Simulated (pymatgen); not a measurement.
# NiMoO₄ in two crystal structures

NiMoO₄ is shown here in two structures: monoclinic P2/c with a = 4.558 Å, b = 5.659 Å, c = 4.865 Å and β = 90.7°, and monoclinic C2/m with a = 9.548 Å, b = 8.739 Å, c = 7.627 Å and β = 114.0°; both cells were computed by DFT. Both patterns are computed, not measured: kinematic X-ray intensities for Cu Kα radiation (1.5418 Å) from 2° to 40°, with B factors of 0.6 to 1.2 Å² and neutral spherical atoms. Lines under 1 % of the strongest are left out.

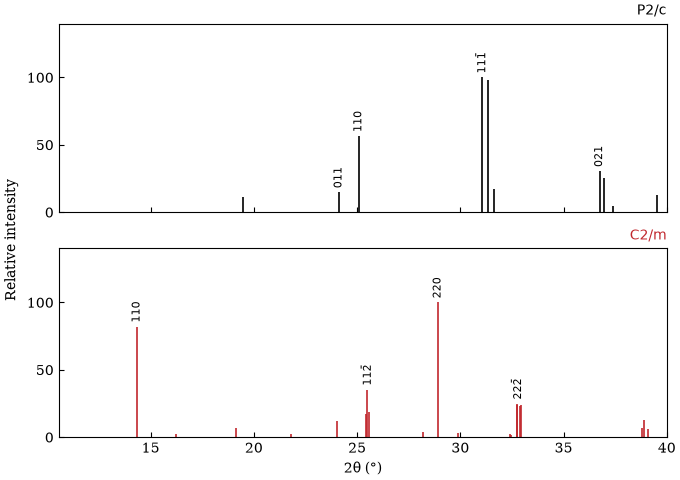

A line at 31.04° (100 %) points to P2/c: C2/m has none within 0.6° of it. A line at 28.92° (100 %) points to C2/m: P2/c has none within 0.6° of it. The P2/c form takes 10.5 Å³ an atom, the C2/m form 12.1 Å³. The simulation doesn't tell which of the two is stable.

What the underlying runs cost (pymatgen, X-ray powder pattern, NiMoO4): 2 runs, 1.3 s each, on 1 thread of Arm Neoverse V2, shared host.
